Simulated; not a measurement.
# CdO: how the settings move a single-point run

How sensitive is a single-point run of CdO to its settings? A reference run comes first, then one run with altered input.

Computed with an electronic-structure code (reference: DFT, PBE, all-electron LAPW, scalar-relativistic, unless a step's input says otherwise).

## 1. The structure to begin with

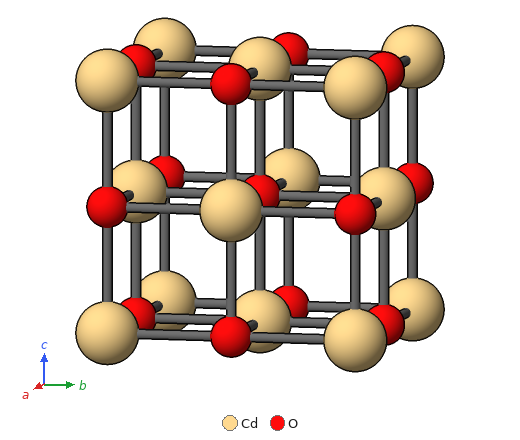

The starting structure, seen slightly off an axis (cadmium orange, oxygen red). Atoms on the faces are drawn again on the opposite ones. The cell drawn here is the conventional one.

As a file:

```cif
data_structure
_symmetry_space_group_name_H-M 'P 1'
_symmetry_Int_Tables_number 1
_cell_length_a 3.3208
_cell_length_b 3.3208
_cell_length_c 3.3208
_cell_angle_alpha 60.000
_cell_angle_beta 60.000
_cell_angle_gamma 60.000
_cell_volume 25.89
loop_
_atom_site_label
_atom_site_type_symbol
_atom_site_fract_x
_atom_site_fract_y
_atom_site_fract_z
_atom_site_occupancy
Cd1 Cd 0.00000 0.00000 0.00000 1
O1 O 0.50000 0.50000 0.50000 1
```

## 2. Baseline

Input file input.yaml:

```yaml
crystal:
  lattice:
    - [0.0, 2.34815, 2.34815]
    - [2.34815, 0.0, 2.34815]
    - [2.34815, 2.34815, 0.0]
  atoms:
    - { symbol: Cd, position: [0.0, 0.0, 0.0] }
    - { symbol: O, position: [0.5, 0.5, 0.5] }
kpoints:
  mp_grid: { grid: [11, 11, 11] }
scf:
  occupations: { method: fermi_dirac, width: 0.02 }
hamiltonian:
  xc: pbe
  pseudopotentials: { kind: all_electron, lapw: { basis_error: 0.0005 } }
output:
  forces: true
  stress: true
  eigenvalues: true
basis:
  ecutwfc: 260
```

The run is started by

```
$ dft run input.yaml --threads 1 --pin off --max-ram 2048MiB --backend cpu --events-out ev --progress --plain --runs-dir out
```

The main lines of its log:

```text
[...]
Basis set: ecut = 260 eV, 259 PW (Γ), exchange–correlation at level 2
[...]
k-points: 56 of 1331
[...]
SCF iter   1: F=—  HF=-154285.148167 eV  |F-HF|=—  |Δ(HF+E_count)|=         —  Δρ=9.61e-2  dr2=3.28e0  ethr=8.63e-3  ⟨swp⟩=2.0  Hψ=7523  notcnv=0
preconditioner: auto → none  [insulator: Δε(μ)=1.161 eV  Ē_g=15.588 eV  σ=0.020 eV  W_gap=1.00  n_scr=14 (ndim 8)  ℏωp=31.0 eV  f_vac=0.002  D(μ)=0.00/eV (n_scr^D=0)  ε∞_Penn≈4.9]
SCF iter   2: F=—  HF=-154284.340155 eV  |F-HF|=—  |Δ(HF+E_count)|=   8.08e-1  Δρ=4.75e-2  dr2=6.58e-1  ethr=8.63e-3  ⟨swp⟩=3.0  Hψ=3867  notcnv=0
[...]
SCF iter   6: F=—  HF=-154283.352290 eV  |F-HF|=—  |Δ(HF+E_count)|=   4.51e-4  Δρ=1.96e-4  dr2=1.25e-5  ethr=2.38e-6  ⟨swp⟩=2.0  Hψ=3700  notcnv=0
SCF iter   7: F=-154283.352290 eV  HF=-154283.352290 eV  |F-HF|=5.19e-8  |Δ(HF+E_count)|=   1.05e-7  Δρ=1.22e-5  dr2=2.88e-8  ethr=3.29e-8  ⟨swp⟩=2.0  Hψ=3697  notcnv=0
[...]
SCF converged after 7 iterations
Free energy (F): -154283.352290 eV
[...]
E sigma→0 (E₀):  -154283.352214 eV
[...]
Fermi energy:    13.752133 eV
[...]
  P = ⅓ Tr σ = 6.3518 GPa (63.518 kbar)
[...]
```

It took 12 s on 1 thread of AMD EPYC 7R43 (Zen 3), shared host; peak memory 0.33 GiB.

## 3. Changing settings: preconditioner resta

input.yaml, as its differences from that of step 2:

```diff
@@ -12,2 +12,3 @@
   occupations: { method: fermi_dirac, width: 0.02 }
+  mixing: { preconditioner: resta }
 hamiltonian:
```

The run is started by

```
$ dft run input.yaml --threads 1 --pin off --max-ram 2048MiB --backend cpu --events-out ev --progress --plain --runs-dir out
```

The program printed:

```text
LAPW: plane waves up to 8.261 Å⁻¹, error target 5.0e-4 eV per atom; small_component_spin mean_spin; the cutoff is typed (target and bands ask for 330.0 eV, largest radius times wave number 10.7, largest estimated error of a free atom 2.3e-3 eV); O in spheres of 1.049 Å, 8 of its electrons in bands, Dirac shells []; Cd in spheres of 1.299 Å, 30 of its electrons in bands, Dirac shells []
Engine: dft
Pseudopotentials: kind: all_electron
Pseudopotential: Cd, LAPW, valence charge 30, Koelling and Harmon's equation, gaussian nucleus
Pseudopotential: O, LAPW, valence charge 8, Koelling and Harmon's equation, gaussian nucleus
Functional definition: PBE
  parameter kappa = 0.804
  parameter beta = 0.06672455060314922
  exchange = pbe_x(kappa = kappa, mu = beta*pi^2/3)
  correlation = pbe_c(beta = beta)
Crystal: 2 atoms, lattice volume = 25.894 Å³
Basis set: ecut = 260 eV, 259 PW (Γ), exchange–correlation at level 2
Bands: 23, of which v1, the nominal top of the filled ones, is band 19 counted from 1 (18 counted from 0)
Symmetry: 48 space group operations
Space group: Fm-3m (ITA 225), of the structure as read, at distance tolerance 3.0e-5 Å
k-points: 56 of 1331
Non-local potential: Cd, projectors of the file, none
Non-local potential: O, projectors of the file, none
Initial density: superposition of atomic densities (chi_scale 0.1, normalization cell, long waves kept (reshape's long-wave potential 0.00 eV rms))
Initial wavefunctions: plane waves of lowest kinetic energy (no species holds an atomic orbital)
Functional: x = pbe(κ = 0.804, μ = 0.2195149727645171), c = pbe(β = 0.06672455060314922)
iter 1 solved again at ethr=8.63e-3 eV; its pass at ethr=1.00e-1 eV (dr2=3.28e0 eV) is discarded
SCF iter   1: F=—  HF=-154285.148167 eV  |F-HF|=—  |Δ(HF+E_count)|=         —  Δρ=9.61e-2  dr2=3.28e0  ethr=8.63e-3  ⟨swp⟩=2.0  Hψ=7523  notcnv=0
preconditioner: resta → Resta (q_TF=auto, 2.908 Å⁻¹)  ε∞=4.9, the Penn estimate 4.9444175538595525  [insulator: Δε(μ)=1.161 eV  Ē_g=15.588 eV  σ=0.020 eV  W_gap=1.00  ℏωp=31.0 eV]
iter 2 solved again at ethr=7.30e-5 eV; its pass at ethr=8.63e-3 eV (dr2=2.77e-2 eV) is discarded
SCF iter   2: F=—  HF=-154283.595590 eV  |F-HF|=—  |Δ(HF+E_count)|=    1.55e0  Δρ=1.57e-2  dr2=2.77e-2  ethr=7.30e-5  ⟨swp⟩=2.7  Hψ=6617  notcnv=0
SCF iter   3: F=—  HF=-154283.394792 eV  |F-HF|=—  |Δ(HF+E_count)|=   2.01e-1  Δρ=2.64e-2  dr2=2.77e-1  ethr=7.28e-5  ⟨swp⟩=3.0  Hψ=4428  notcnv=0
SCF iter   4: F=—  HF=-154283.362167 eV  |F-HF|=—  |Δ(HF+E_count)|=         —  Δρ=3.65e-3  dr2=1.05e-3  ethr=7.28e-5  ⟨swp⟩=3.0  Hψ=4133  notcnv=0
the basis was enlarged: its passes take 96.7 KiB over the memory plan, 1 of 1 planned eigensolver slots
SCF iter   5: F=—  HF=-154283.353924 eV  |F-HF|=—  |Δ(HF+E_count)|=   8.24e-3  Δρ=2.79e-3  dr2=1.24e-3  ethr=2.75e-6  ⟨swp⟩=2.8  Hψ=4021  notcnv=0
SCF iter   6: F=—  HF=-154283.352324 eV  |F-HF|=—  |Δ(HF+E_count)|=   1.60e-3  Δρ=7.39e-4  dr2=2.27e-4  ethr=2.75e-6  ⟨swp⟩=3.0  Hψ=4060  notcnv=0
SCF iter   7: F=—  HF=-154283.352295 eV  |F-HF|=—  |Δ(HF+E_count)|=   2.89e-5  Δρ=1.48e-4  dr2=6.94e-6  ethr=5.98e-7  ⟨swp⟩=2.0  Hψ=3698  notcnv=0
SCF iter   8: F=—  HF=-154283.352290 eV  |F-HF|=—  |Δ(HF+E_count)|=   5.29e-6  Δρ=2.04e-5  dr2=1.24e-7  ethr=1.83e-8  ⟨swp⟩=3.0  Hψ=3846  notcnv=0
SCF iter   9: F=-154283.352290 eV  HF=-154283.352290 eV  |F-HF|=3.38e-9  |Δ(HF+E_count)|=   2.99e-8  Δρ=4.81e-6  dr2=7.42e-9  ethr=3.26e-10  ⟨swp⟩=2.3  Hψ=3712  notcnv=0
SCF 1 converged in 9 iterations: F = -154283.352290 eV  dr2 = 7.42e-9
the basis misses lapw.basis_error, or isn't shown to meet it; the report's basis errors tell why
SCF converged after 9 iterations
Free energy (F): -154283.352290 eV
Harris-Foulkes:  -154283.352290 eV  (|F-HF|=3.38e-9)
Internal energy: -154283.352139 eV  (E = F + TS)
E sigma→0 (E₀):  -154283.352214 eV
Entropy (-TS):   -0.000151 eV (-0.075 meV/atom)
Fermi energy:    13.752303 eV
--- Per-component energies (eV) ---
  E_band       = -5047.539301
  E_kinetic    = 161522.640067
  E_xc         = -4443.504876
  E_electrostatic = -311362.487330  (all electrons and nuclei)
  E_smearing   = -0.000151  (= −TS)
  E_closure    = 0.000000  (closes the sum)
  E_atoms      = -154275.600110  (free atoms, spherical and without spin; not in F)
  Σ components = -154283.352290   (vs F -154283.352290, Δ=0.00e0)
  Basis errors (estimates in eV, not in F): energy 1.2e-3 per atom: plane waves 1.2e-3 (8.7e-4 summed), levels above the bands 3.1e-290, relativity 2.9e-8, radial functions 1.7e-5, core shells 4.4e-8; eigenvalues (radial functions only) 5.6e-5; not estimated: angular momenta, meshes, grids; target (lapw.basis_error) 5.0e-4, missed at the typed basis.ecutwfc; muffin-tin radii O 1.049 Å, Cd 1.299 Å
--- Forces (eV/Å), atoms counted from 1 ---
  atom   1  Cd    -0.00000000    -0.00000000    -0.00000000
  atom   2  O      0.00000000    -0.00000000    -0.00000000
  max |Σ_I F_I| component: 7.23e-31 eV/Å
--- Stress (GPa, compression-positive) ---
        6.352466      -0.000000      -0.000000
       -0.000000       6.352466       0.000000
       -0.000000       0.000000       6.352466
  P = ⅓ Tr σ = 6.3525 GPa (63.525 kbar)
--- Band table (eV; the first three rows and the last of 56) ---
  k-point 0: bands = ["-490.9671", "-373.9932", "-373.9932", "-373.9932", "-373.9832", "-373.9832", "-86.7086", "-47.7977", "-47.7977", "-47.7977", "-3.6585", "7.0012", "7.0012", "7.0012", "7.3059", "7.3059", "12.3431", "12.3431", "12.3431", "13.3067", "28.2342", "30.7550", "30.7550"]
  k-point 1: bands = ["-490.9671", "-373.9932", "-373.9932", "-373.9932", "-373.9832", "-373.9832", "-86.7085", "-47.7991", "-47.7979", "-47.7979", "-3.6012", "6.9679", "7.0167", "7.0167", "7.2473", "7.2473", "11.5724", "12.4608", "12.4608", "14.2000", "27.3677", "30.0150", "30.0354"]
  k-point 2: bands = ["-490.9671", "-373.9932", "-373.9932", "-373.9932", "-373.9832", "-373.9832", "-86.7083", "-47.8027", "-47.7985", "-47.7985", "-3.4431", "6.8448", "6.9391", "6.9391", "7.2258", "7.2258", "10.7019", "12.7648", "12.7648", "15.4518", "25.4015", "28.6502", "28.6502"]
  k-point 55: bands = ["-490.9671", "-373.9932", "-373.9932", "-373.9932", "-373.9832", "-373.9832", "-86.7073", "-47.8095", "-47.8086", "-47.8041", "-2.9103", "6.7266", "6.8700", "6.9402", "7.6729", "7.8513", "10.6293", "10.7645", "12.0259", "19.7450", "22.4301", "22.5360", "24.8873"]
```

Run time: 14 s. Hardware: 1 thread of AMD EPYC 7R43 (Zen 3), shared host; peak memory 0.38 GiB.

Same state: the changed mixing leaves the energy within 0.5 meV/atom. Cost: 9 SCF cycles against 7.

## 4. All runs together

| run | ending | energy change | pressure (GPa) | gap (eV) | force (eV/Å) | cycles | time |
| --- | --- | --- | --- | --- | --- | --- | --- |
| reference | converged | 0 | 6.4 | 0.00 | 0.00 | 7 | 12 s |
| 1: preconditioner resta | converged | 0.0 meV/atom | 6.4 | 0.00 | 0.00 | 9 | 14 s |

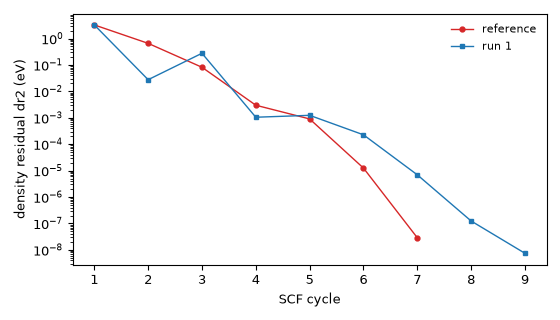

Residual by cycle in the longest SCF loop of each run; runs are numbered as in the table.

**Reading.** With the changed mixing the energy agrees within 0.5 meV/atom. Cost: 9 SCF cycles against 7. Semilocal functionals close small gaps, so the missing gap need not be the real solid's.
